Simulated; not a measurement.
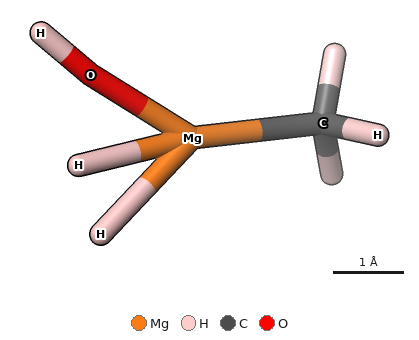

The starting structure (stick view, seen at a tilt). Sticks mark near contacts.

CH$_{6}$MgO: geometry relaxation

The run: geometry relaxation of CH$_{6}$MgO. Method and program: RKS PBE0-D4/def2-SVP.

The input holds or restrains some coordinates. Figures and captions count atoms from 1; the log counts them from 0 in places.

**What the program printed**
```
Functional definition: PBE0
  name "PBE0"
  cite "Adamo & Barone, J. Chem. Phys. 110, 6158 (1999) doi:10.1063/1.478522"
  cite "Perdew, Burke & Ernzerhof, Phys. Rev. Lett. 77, 3865 (1996) doi:10.1103/PhysRevLett.77.3865"
  parent pbe
  parameter a = 0.25
  parameter kappa = 0.804
  parameter beta = 0.06672455060314922
  exchange = (1 - a)*pbe_x(kappa = kappa, mu = beta*pi^2/3) + a*exact_x
  correlation = pbe_c(beta = beta)
784 factors; integrals over basis functions are off by at most 3.7e-4 eV
mean field evaluation 1: about -8604.9774 eV, gradient 6.8e1 eV
mean field evaluation 2: about -8588.7728 eV, gradient 1.1e2 eV
mean field evaluation 4: about -8614.7651 eV, gradient 6.5e0 eV
mean field evaluation 8: about -8614.8711 eV, gradient 1.4e-2 eV
mean field -8614.87109375 eV, -316.5906733259 hartree, gradient 1.4e-5 eV, S^2 0.000000; 0 other end points of the search recorded, 0 dependent functions left out
the calculation of the forces begins
reference -8614.87113021 eV, -316.5906746659 hartree; 16, 16 occupied and 60, 60 virtual orbitals, 784 factors
relax step   1: F+E_penalty+E_count = -8614.95864658 eV  Δ(F+E_penalty+E_count) = +0.000e0 eV  max|allowed force component| = 5.270e-1 eV/Å  Δτ_max = 0.0000 Å  (22 SCF iters, accepted)
  distance Mg 0 - O 4 held at 1.798398 Å   reaction = -1.2486e0 eV/Å
  distance H 1 - H 3 held at 1.037750 Å   reaction = +1.2088e0 eV/Å
  distance Mg 0 - H 1 held at 2.075993 Å   reaction = -9.8623e-2 eV/Å
  distance H 3 - O 4 held at 1.346916 Å   reaction = +1.1293e-1 eV/Å
these checks for a lower state are left out or cut short: starts, cluster_reference, orbital_swaps, neighbouring_geometries, increment
784 factors; integrals over basis functions are off by at most 3.7e-4 eV
mean field evaluation 16: about -8614.9164 eV, gradient 2.5e-2 eV
mean field -8614.91754709 eV, -316.5923804548 hartree, gradient 1.3e-5 eV, S^2 0.000000; 0 other end points of the search recorded, 0 dependent functions left out
the calculation of the forces begins
reference -8614.91758331 eV, -316.5923817858 hartree; 16, 16 occupied and 60, 60 virtual orbitals, 784 factors
relax step   2: F+E_penalty+E_count = -8615.00470218 eV  Δ(F+E_penalty+E_count) = -4.606e-2 eV  max|allowed force component| = 1.915e-1 eV/Å  Δτ_max = 0.0694 Å  (25 SCF iters, accepted)
  distance Mg 0 - O 4 held at 1.798398 Å   reaction = -1.3960e0 eV/Å
  distance H 1 - H 3 held at 1.037750 Å   reaction = +1.2284e0 eV/Å
  distance Mg 0 - H 1 held at 2.075993 Å   reaction = -3.2306e-2 eV/Å
  distance H 3 - O 4 held at 1.346916 Å   reaction = +4.6445e-2 eV/Å
these checks for a lower state are left out or cut short: starts, cluster_reference, orbital_swaps, neighbouring_geometries, increment
784 factors; integrals over basis functions are off by at most 3.8e-4 eV
mean field -8614.92705879 eV, -316.5927300031 hartree, gradient 1.1e-5 eV, S^2 0.000000; 0 other end points of the search recorded, 0 dependent functions left out
the calculation of the forces begins
reference -8614.92709468 eV, -316.5927313222 hartree; 16, 16 occupied and 60, 60 virtual orbitals, 784 factors
relax step   3: F+E_penalty+E_count = -8615.01410215 eV  Δ(F+E_penalty+E_count) = -9.400e-3 eV  max|allowed force component| = 1.128e-1 eV/Å  Δτ_max = 0.0481 Å  (25 SCF iters, accepted)
  distance Mg 0 - O 4 held at 1.798398 Å   reaction = -1.4026e0 eV/Å
  distance H 1 - H 3 held at 1.037750 Å   reaction = +1.2482e0 eV/Å
  distance Mg 0 - H 1 held at 2.075993 Å   reaction = -1.7296e-2 eV/Å
  distance H 3 - O 4 held at 1.346916 Å   reaction = -1.7580e-2 eV/Å
these checks for a lower state are left out or cut short: starts, cluster_reference, orbital_swaps, neighbouring_geometries, increment
784 factors; integrals over basis functions are off by at most 3.8e-4 eV
mean field evaluation 32: about -8614.9340 eV, gradient 1.8e-5 eV
mean field -8614.93404316 eV, -316.5929866740 hartree, gradient 1.0e-5 eV, S^2 0.000000; 0 other end points of the search recorded, 0 dependent functions left out
the calculation of the forces begins
reference -8614.93407851 eV, -316.5929879731 hartree; 16, 16 occupied and 60, 60 virtual orbitals, 784 factors
relax step   4: F+E_penalty+E_count = -8615.02101123 eV  Δ(F+E_penalty+E_count) = -6.909e-3 eV  max|allowed force component| = 1.657e-1 eV/Å  Δτ_max = 0.0698 Å  (24 SCF iters, accepted)
  distance Mg 0 - O 4 held at 1.798398 Å   reaction = -1.4115e0 eV/Å
  distance H 1 - H 3 held at 1.037750 Å   reaction = +1.2731e0 eV/Å
  distance Mg 0 - H 1 held at 2.075993 Å   reaction = -5.1158e-3 eV/Å
  distance H 3 - O 4 held at 1.346916 Å   reaction = -1.1362e-1 eV/Å
these checks for a lower state are left out or cut short: starts, cluster_reference, orbital_swaps, neighbouring_geometries, increment
784 factors; integrals over basis functions are off by at most 3.7e-4 eV
mean field -8614.93954481 eV, -316.5931888561 hartree, gradient 8.9e-6 eV, S^2 0.000000; 0 other end points of the search recorded, 0 dependent functions left out
the calculation of the forces begins
reference -8614.93957986 eV, -316.5931901441 hartree; 16, 16 occupied and 60, 60 virtual orbitals, 784 factors
relax step   5: F+E_penalty+E_count = -8615.02648781 eV  Δ(F+E_penalty+E_count) = -5.477e-3 eV  max|allowed force component| = 1.738e-1 eV/Å  Δτ_max = 0.0644 Å  (25 SCF iters, accepted)
  distance Mg 0 - O 4 held at 1.798398 Å   reaction = -1.2700e0 eV/Å
  distance H 1 - H 3 held at 1.037750 Å   reaction = +1.3286e0 eV/Å
  distance Mg 0 - H 1 held at 2.075993 Å   reaction = -2.4675e-2 eV/Å
  distance H 3 - O 4 held at 1.346916 Å   reaction = -1.1674e-1 eV/Å
these checks for a lower state are left out or cut short: starts, cluster_reference, orbital_swaps, neighbouring_geometries, increment
784 factors; integrals over basis functions are off by at most 3.7e-4 eV
mean field -8614.94009057 eV, -316.5932089124 hartree, gradient 4.2e-6 eV, S^2 0.000000; 0 other end points of the search recorded, 0 dependent functions left out
the calculation of the forces begins
reference -8614.94012565 eV, -316.5932102013 hartree; 16, 16 occupied and 60, 60 virtual orbitals, 784 factors
relax step   6: F+E_penalty+E_count = -8615.02704979 eV  Δ(F+E_penalty+E_count) = -5.620e-4 eV  max|allowed force component| = 1.663e-2 eV/Å  Δτ_max = 0.0077 Å  (26 SCF iters, accepted)
  distance Mg 0 - O 4 held at 1.798398 Å   reaction = -1.3695e0 eV/Å
  distance H 1 - H 3 held at 1.037750 Å   reaction = +1.2911e0 eV/Å
  distance Mg 0 - H 1 held at 2.075993 Å   reaction = +1.1475e-3 eV/Å
  distance H 3 - O 4 held at 1.346916 Å   reaction = -1.8443e-1 eV/Å
784 factors; integrals over basis functions are off by at most 3.7e-4 eV
mean field evaluation 64: about -8614.9401 eV, gradient 1.3e-5 eV
```

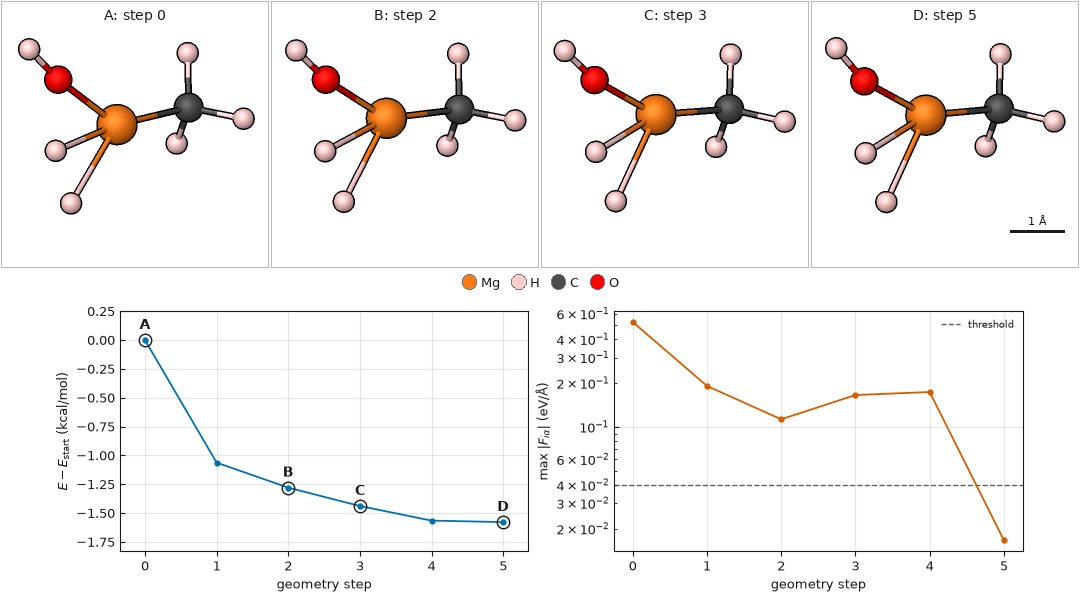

Frames of the restrained relaxation (ball-and-stick view, seen at a tilt) above the curves, on which the letters mark them (the first geometry is step 0 here and step 1 in the log).

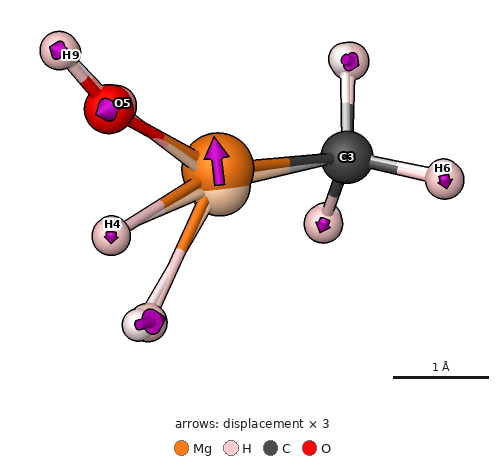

Start (faint) and end (solid) with the displacements as pink arrows, magnified 3 times (ball-and-stick view, seen at a tilt). The two geometries are laid on each other by the best rigid fit. Mg1 moves most after the best rigid fit: 0.18 Å. Largest moves by element: Mg 0.18 Å, H 0.15 Å, O 0.12 Å, C 0.02 Å. Among the contacts that change: Mg1–H4 1.863 → 1.922 Å, C3–H6 1.088 → 1.104 Å. Among the angles that change: C3–Mg1–O5 143.4° → 156.1°, C3–Mg1–H4 173.5° → 161.6°, H2–Mg1–C3 143.5° → 131.8°. Over 5 geometry steps the energy falls by 1.58 kcal/mol. Largest force component: 0.53 eV/Å at the start, 0.017 eV/Å at the end. (Atoms are counted from 1 in the order of the input.)

```
mean field -8614.94009057 eV, -316.5932089124 hartree, gradient 4.2e-6 eV, S^2 0.000000; 1 other end points of the search recorded, 0 dependent functions left out
the calculation of the forces begins
reference -8614.94012565 eV, -316.5932102013 hartree; 16, 16 occupied and 60, 60 virtual orbitals, 784 factors
Total energy: -8615.02708487 eV, -316.5964058937 hartree
Atom 0 at     0.207144     0.144776     0.085611 Å, force    -1.027690    -0.352869    -0.818651 eV/Å
Atom 1 at     1.083140     1.859932    -0.689384 Å, force     0.568121    -0.413430     1.086858 eV/Å
Atom 2 at    -1.403847    -1.011565    -0.564959 Å, force    -0.003774    -0.001961    -0.002389 eV/Å
Atom 3 at     1.538135     1.527603     0.182087 Å, force    -0.571187     0.535345    -1.216824 eV/Å
Atom 4 at     1.565138     0.610921     1.168569 Å, force     1.044619     0.229655     0.965603 eV/Å
Atom 5 at    -2.367411    -0.485137    -0.449168 Å, force     0.001091     0.001320    -0.000169 eV/Å
Atom 6 at    -1.487979    -1.957230    -0.001484 Å, force     0.002130    -0.000062     0.001829 eV/Å
Atom 7 at    -1.318080    -1.281268    -1.631969 Å, force     0.000536     0.000663     0.000378 eV/Å
Atom 8 at     2.183659     0.591966     1.900798 Å, force    -0.013846     0.001340    -0.016634 eV/Å
Dipole moment:     0.282941     0.005369     0.318712 e Å
```

**Trajectory as extended XYZ (Å, eV, eV/Å), 6 frames, from step=1 to step=6**
```
9
Properties=species:S:1:pos:R:3:forces:R:3 step=1 energy=-8614.95865
Mg    0.1820    0.2449   -0.0582   -0.9872  -0.4915  -0.6249
H     1.2008    1.9520   -0.6562    0.2474  -0.6434   0.9621
C    -1.3983   -1.0218   -0.5485    0.3758   0.4746  -0.0730
H     1.5362    1.4953    0.2132   -0.1566   0.6817  -0.8999
O     1.4794    0.5326    1.1535    1.0073   0.4379   0.7134
H    -2.3553   -0.5213   -0.4134   -0.5021   0.2164   0.0332
H    -1.4275   -1.9345    0.0419    0.0905  -0.4081   0.3503
H    -1.3379   -1.3165   -1.5944   -0.0561  -0.1835  -0.5270
H     2.1205    0.5693    1.8622   -0.0189  -0.0841   0.0659
9
Properties=species:S:1:pos:R:3:forces:R:3 step=2 energy=-8615.00470
Mg    0.1886    0.2035   -0.0029   -0.9820  -0.3365  -0.7883
H     1.1699    1.9135   -0.6531    0.3924  -0.4785   0.9611
C    -1.4131   -1.0107   -0.5778    0.1373   0.1915  -0.0553
H     1.5561    1.5089    0.2211   -0.4740   0.4846  -1.0640
O     1.5086    0.5520    1.1677    1.1329   0.4095   0.8882
H    -2.3880   -0.5214   -0.4350   -0.1059   0.0410   0.0330
H    -1.4105   -1.9197    0.0406   -0.0346  -0.1480   0.0752
H    -1.3705   -1.3302   -1.6299    0.0185  -0.0375  -0.0839
H     2.1589    0.6041    1.8693   -0.0845  -0.1260   0.0341
9
Properties=species:S:1:pos:R:3:forces:R:3 step=3 energy=-8615.01410
Mg    0.1956    0.1763    0.0361   -1.0033  -0.3346  -0.8107
H     1.1390    1.8890   -0.6614    0.4478  -0.4578   0.9938
C    -1.4131   -1.0080   -0.5799    0.0207  -0.0032   0.0204
H     1.5484    1.5069    0.2123   -0.5086   0.5045  -1.1118
O     1.5301    0.5668    1.1767    1.1187   0.3738   0.9032
H    -2.3887   -0.5083   -0.4431    0.0283  -0.0135   0.0012
H    -1.4383   -1.9343    0.0243   -0.0312   0.0328  -0.0511
H    -1.3571   -1.3135   -1.6396    0.0112   0.0107   0.0339
H     2.1840    0.6252    1.8747   -0.0836  -0.1128   0.0211
9
Properties=species:S:1:pos:R:3:forces:R:3 step=4 energy=-8615.02101
Mg    0.2049    0.1382    0.0934   -1.0262  -0.3635  -0.8187
H     1.0927    1.8489   -0.6779    0.5102  -0.4076   1.0543
C    -1.4097   -1.0094   -0.5736   -0.0637  -0.1507   0.0510
H     1.5312    1.5071    0.1983   -0.5353   0.5049  -1.1942
O     1.5607    0.5907    1.1850    1.1091   0.3344   0.9477
H    -2.3774   -0.4862   -0.4536    0.0778  -0.0276  -0.0091
H    -1.4931   -1.9620   -0.0091    0.0155   0.1657  -0.1047
H    -1.3268   -1.2786   -1.6437    0.0050   0.0292   0.0899
H     2.2173    0.6513    1.8814   -0.0924  -0.0848  -0.0163
9
Properties=species:S:1:pos:R:3:forces:R:3 step=5 energy=-8615.02649
Mg    0.2080    0.1409    0.0923   -1.0345  -0.3537  -0.8279
H     1.0813    1.8544   -0.6896    0.5766  -0.3960   1.0835
C    -1.4047   -1.0123   -0.5650    0.0017   0.0073  -0.0037
H     1.5394    1.5280    0.1825   -0.5944   0.5148  -1.2276
O     1.5664    0.6142    1.1716    0.8925   0.2334   0.7881
H    -2.3678   -0.4844   -0.4496    0.0089  -0.0015   0.0018
H    -1.4918   -1.9601   -0.0057    0.0011  -0.0018   0.0023
H    -1.3173   -1.2776   -1.6333    0.0032   0.0026   0.0097
H     2.1863    0.5970    1.8970    0.1449  -0.0051   0.1738
9
Properties=species:S:1:pos:R:3:forces:R:3 step=6 energy=-8615.02705
Mg    0.2071    0.1448    0.0856   -1.0277  -0.3529  -0.8187
H     1.0831    1.8599   -0.6894    0.5681  -0.4134   1.0869
C    -1.4038   -1.0116   -0.5650   -0.0038  -0.0020  -0.0024
H     1.5381    1.5276    0.1821   -0.5712   0.5353  -1.2168
O     1.5651    0.6109    1.1686    1.0446   0.2297   0.9656
H    -2.3674   -0.4851   -0.4492    0.0011   0.0013  -0.0002
H    -1.4880   -1.9572   -0.0015    0.0021  -0.0001   0.0018
H    -1.3181   -1.2813   -1.6320    0.0005   0.0007   0.0004
H     2.1837    0.5920    1.9008   -0.0138   0.0013  -0.0166
```

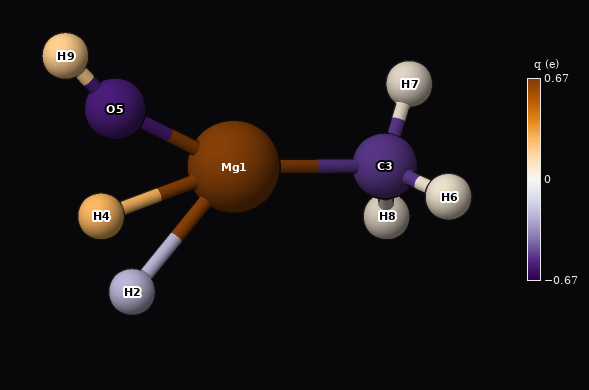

Mulliken charges, as the colour of each atom (ball-and-stick view, seen at a tilt; atoms are numbered from 1 in the order of the input). By element: Mg +0.64, H −0.23 to +0.27, C −0.50 and O −0.57 e.

The run was set up as follows.

**Input file**
```yaml
crystal:
  periodic: [false, false, false]
  atoms:
    - {symbol: Mg, position_ang: [0.182000, 0.244900, -0.058200]}
    - {symbol: H, position_ang: [1.200800, 1.952000, -0.656200]}
    - {symbol: C, position_ang: [-1.398300, -1.021800, -0.548500]}
    - {symbol: H, position_ang: [1.536200, 1.495300, 0.213200]}
    - {symbol: O, position_ang: [1.479400, 0.532600, 1.153500]}
    - {symbol: H, position_ang: [-2.355300, -0.521300, -0.413400]}
    - {symbol: H, position_ang: [-1.427500, -1.934500, 0.041900]}
    - {symbol: H, position_ang: [-1.337900, -1.316500, -1.594400]}
    - {symbol: H, position_ang: [2.120500, 0.569300, 1.862200]}
basis:
  gaussian: {orbitals: def2-SVP}
hamiltonian: {xc: pbe0, dispersion: d4}
relax: {f_tol: 0.04, max_steps: 150, escape_saddle: false, constraints: [{distance: [0, 4]}, {distance: [1, 3]}, {distance: [0, 1]}, {distance: [3, 4]}]}
```

Run as:
```bash
dft run in.yaml --threads 2 --pin off --events-out ev --progress --plain --max-ram 4352MiB
```

**Key numbers**

| quantity | value |
| --- | --- |
| outcome | converged under the restraints of the input |
| total energy | −8615.0271 eV |
| mean-field energy | −8614.9401 eV |
| dispersion energy | −0.0870 eV |
| SCF solution under orbital rotations | stable |
| largest force (length of the vector) at the end, held atoms and coordinates included | 1.447 eV/Å |
| dipole moment | 2.05 D |
| hardware | 2 threads of Arm Neoverse V1, 23 GiB of memory available, shared host |
| wall time | 10 s (CPU time 18 s) |
| peak memory | 0.15 GiB |
